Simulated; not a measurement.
# Structure of LiBr

LiBr, hexagonal, space group P6₃mc (No. 186), with a = 4.134 Å and c = 6.622 Å. Cell and atoms were relaxed with PBEsol.

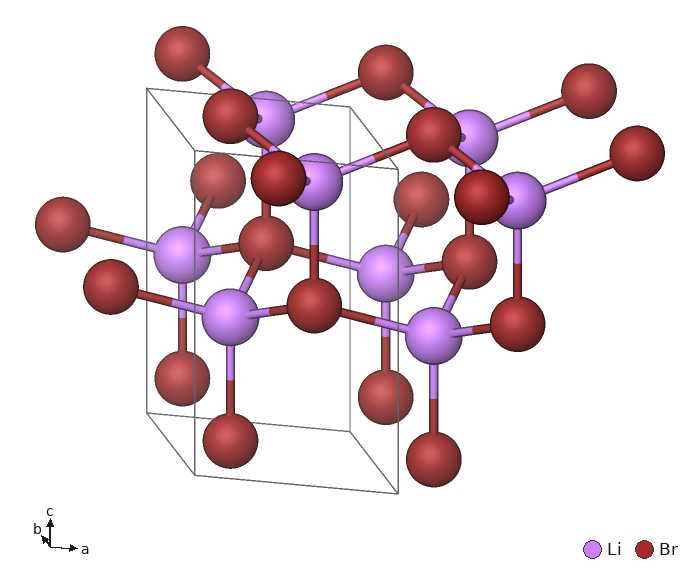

The frame is the conventional cell. Atoms beyond the cell are drawn where they complete the neighbours of those inside.

Each Li has four Br neighbours, 2.51–2.52 Å away, at the corners of a tetrahedron. The LiBr₄ tetrahedra share corners with one another. Each Br is bound to four Li. The bonds link all atoms into one three-dimensional net.

With 2 formula units in a cell of 98.0 Å³ the density is 2.94 g/cm³. LiBr normally takes another structure (Fm3̄m).

The run (cell relaxation, PBEsol, LiBr, 4 atoms, k-mesh 8×8×4, cutoff 420 eV) took 3.9 s on 4 threads of Intel Xeon Platinum 8488C (Sapphire Rapids), shared host.
